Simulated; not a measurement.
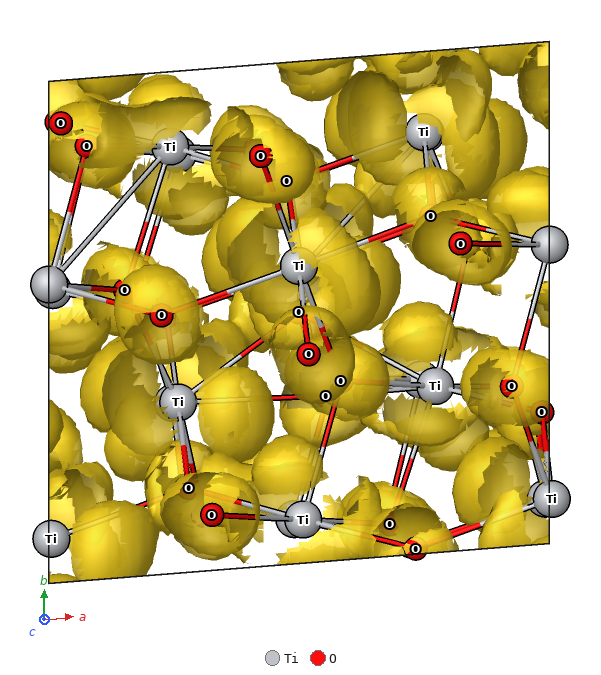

*Interstitial O in TiO2 (48-site supercell, charge −1 at the neutral defect's positions). Change of density from the neutral defect, for each electron added, positive where density is gained: yellow surfaces at +0.003, none at −0.003 1/Å³, in the supercell (defect at the centre) seen along the c axis (the regions close to the nuclei are left out). Cores are masked to 1.0 Å (Ti) and 0.6 Å (O).*

Host space group P4_2/mnm; k mesh 2×2×1, Gaussian smearing of 0.05 eV; spin-polarised; the charge is compensated by a uniform background, with no correction for the cell's size. The O atom has relaxed 1.5 Å away from where it was put; distances are from its end position. Periodic copies of the defect are only 7.1 Å apart, so its states may overlap. The defect started at one place with small seeded moments; other sites and spin states weren't tried.

Theory: DFT PBE, scalar-relativistic, plane waves, PAW.

In a PAW calculation such maps are meaningful between the atoms, not at the nuclei.

### Where does the charge come from or go?

The map is the change of the whole density, so it holds the host's screening as well as the carrier: under 10 % of it stands above the even share that like atoms far from the site hold, and under 10 % lies on the two atoms within 1.7 Å of the site, out of 49. Shares are sums over atomic cells sized by the Bader volumes. The moment goes from 0.0 to 0.4 μB; a value that isn't whole means levels partly filled under the smearing. The charged cell has no gap at its Fermi level and the moment changes by less than the charge: the charge is exchanged largely with partly filled bands or levels, so in this small cell it isn't a clean charge state of the defect, whatever the isolated defect does.

Run times: 7 min (charged defect), 11 s (perfect supercell) and 4.8 min (neutral defect), on 4 threads of Arm Neoverse N1 (shared host).
